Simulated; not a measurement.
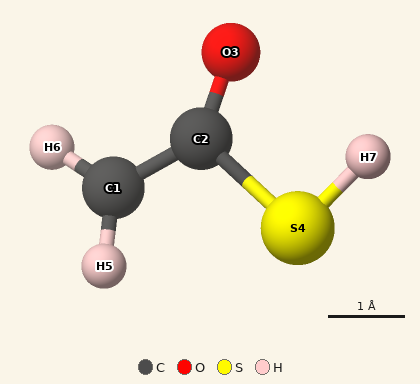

Fig. 1: The structure as given in the input (ball-and-stick view, seen at a tilt; atoms are numbered from 1 in the order of the input). Bond lengths as drawn: C–C 1.37 Å, C–H 1.08 Å, C–O 1.23 Å, C–S 1.94 Å and H–S 1.34 Å.

## Single-point calculation, with input and output: C2H3OS (charge −1)

The run: single-point calculation of C2H3OS, charge −1, SMILES C=C([O-])S. Method and program: RKS r2SCAN-D4/def2-TZVPPD.

The geometry is a minimum found at another level. The geometry comes from this level: PBE0-D4/def2-TZVPD.

**Input**
```yaml
crystal:
  periodic: [false, false, false]
  atoms:
    - {symbol: C, position_ang: [-0.891675, 0.378672, 0.659652]}
    - {symbol: C, position_ang: [0.343411, -0.006012, 0.223332]}
    - {symbol: O, position_ang: [1.453441, -0.086615, 0.749570]}
    - {symbol: S, position_ang: [0.274954, -0.528384, -1.640613]}
    - {symbol: H, position_ang: [-1.749556, 0.366770, 0.001190]}
    - {symbol: H, position_ang: [-1.010897, 0.701876, 1.688372]}
    - {symbol: H, position_ang: [1.580321, -0.826318, -1.681503]}
basis:
  gaussian: {orbitals: "def2-TZVPPD.json"}
total_charge: -1
hamiltonian: {xc: r2scan, dispersion: d4}
```

Launched with:
```bash
dft run in.yaml --threads 2 --pin off --events-out ev --progress --plain --max-ram 4352MiB
```

**The program's output**
```
Functional definition: r2SCAN
  name "r2SCAN"
  cite "Furness, Kaplan, Ning, Perdew & Sun, J. Phys. Chem. Lett. 11, 8208 (2020) doi:10.1021/acs.jpclett.0c02405"
  cite "Furness, Kaplan, Ning, Perdew & Sun, J. Phys. Chem. Lett. 11, 9248 (2020) doi:10.1021/acs.jpclett.0c03077"
  parent r2scan
  parameter k0 = 0.174
  parameter k1 = 0.065
  parameter a1 = 4.9479
  exchange = r2scan_x(k0 = k0, k1 = k1, a1 = a1)
  correlation = r2scan_c
1027 factors; their error is unknown
mean field evaluation 1: about -15000.1808 eV, gradient 4.6e1 eV
mean field evaluation 2: about -14964.6750 eV, gradient 9.4e1 eV
mean field evaluation 4: about -15004.5156 eV, gradient 1.3e1 eV
mean field evaluation 8: about -15005.0579 eV, gradient 2.1e-1 eV
mean field evaluation 16: about -15005.0345 eV, gradient 1.6e-3 eV
mean field -15005.03448354 eV, -551.4248464925 hartree, gradient 4.1e-5 eV, S^2 0.000000; 0 other end points of the search recorded, 0 dependent functions left out
reference -15005.03450413 eV, -551.4248472491 hartree; 20, 20 occupied and 196, 196 virtual orbitals, 1027 factors
Total energy: -15005.07151064 eV, -551.4262072132 hartree
```

**Results in brief**

| quantity | value |
| --- | --- |
| outcome | converged |
| total energy | −15005.0715 eV |
| mean-field energy | −15005.0345 eV |
| dispersion energy | −0.0370 eV |
| SCF solution under orbital rotations | stable |
| hardware | 2 threads of Arm Neoverse V2, 23 GiB of memory available, shared host |
| wall time | 4.3 s (CPU time 8.2 s) |
| peak memory | 0.26 GiB |
